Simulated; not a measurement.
CaHBr (layers cut from the bulk crystal), computed twice by G0W0.

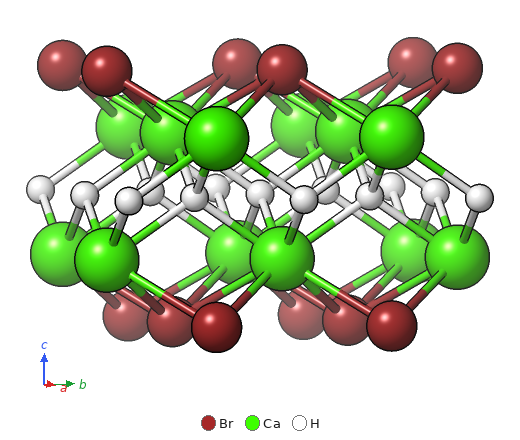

The structure (bromine red, calcium green, hydrogen white). 2×2×1 cells are drawn. Some periodic images of atoms are drawn too.

The cell holds 6 atoms: 2 Br, 2 Ca and 2 H. Cell: a = 3.730 Å, b = 3.730 Å, c = 33.700 Å, α = 90.0°, β = 90.0°, γ = 90.0°. It derives from CaHBr. Vacuum lies along c.

```xyz
6
Lattice="3.7297 0.0000 0.0000 0.0000 3.7297 0.0000 0.0000 0.0000 33.7000" Properties=species:S:1:pos:R:3
Br    0.0000    1.8649   14.2277
Ca    1.8649    0.0000   15.5729
H     1.8649    1.8649   16.8500
H     0.0000    0.0000   16.8500
Ca    0.0000    1.8649   18.1271
Br    1.8649    0.0000   19.4723
```

The structure was relaxed with PBEsol-D3(BJ). The runs that relaxed it are not among those shown.

The first (start PBEsol, 6×6×1 mesh, 557 empty bands, screening to 65 eV, PAW set soft_1 files; 1 × NVIDIA H100 80GB HBM3 (shared by 6 runs) with 2 threads of AMD EPYC 7R13 (Zen 3), shared host) gave, on its mesh: starting gap 4.08 eV, G0W0 gap 7.04 eV, mean of 1 + 4πα/V (set by the cell height) 1.51, 67 s.

The second gave: starting gap 4.08 eV, G0W0 gap 6.98 eV, mean of 1 + 4πα/V (set by the cell height) 1.53, 27 s.

What was changed in the input? Choose among start, files, mesh, bands and cutoff, frequency model or another key.

Changed: empty bands from 557 to 229 and screening cutoff (eV) from 65.0 to 36. The starting gap stayed, which rules out the functional and points to the GW step. Other changes could give like numbers; this is the one that was made.

Limits: not at the basis limit; coarse mesh for a sheet; no spin-orbit coupling.

[Paths, hosts, dates, memory and timing lines, banners, echoed tables and standing remarks are left out of the program output.]

[Logs are printed without paths, hosts, clocks, repeated set-up lines and the standing remarks that a program may print on its own settings, such as how far it seeks lower states.]

[Runs of the session that timed out or met a known fault of the program may be left out.]

[Cells called generated may have been cut or substituted from an entry of the Crystallography Open Database or the Materials Project.]

[Hosts, paths, dates, database ids (printed as entryN), source tags and the programs' standing remarks are cut or masked in the printed files.]
